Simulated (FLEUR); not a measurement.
# Holding the magnetic moment of V₃Au

V₃Au (space group Pm3̄m, No. 221); a = 3.964 Å. The total spin moment was held at a series of values (the cell holds 4 atoms), computed with PBEsol in FLEUR (8 × 8 × 8 k-points). Energies count from the state without a moment.

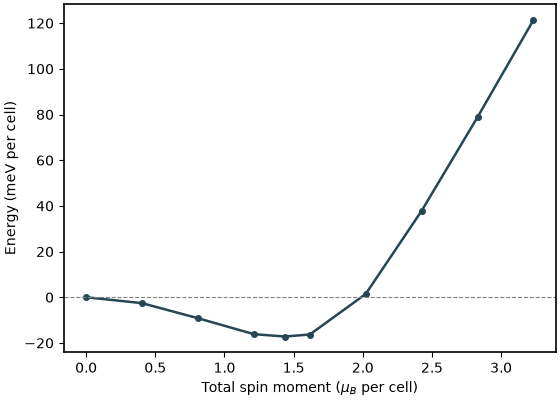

The curve falls from the start: without spin the crystal is unstable towards a moment, as by Stoner's criterion. A run with a free moment settles at 1.43 μB per cell. The lowest point of the curve is 17.2 meV below the state without spin. Antiferromagnetic orders need runs of their own, so this doesn't tell whether one of them lies lower.

Measured cost of this study's runs, whether or not they are used above (FLEUR, SCF, V3Au, 4 atoms, k-mesh 8×8×8), all on 4 MPI ranks of Intel Xeon 6975P-C (Granite Rapids), shared host:

| level | runs | wall time |
| --- | --- | --- |
| PBEsol, LAPW, spin-polarised | 9 | 19 to 45 s each |
| PBEsol, LAPW | 1 | 15 s |
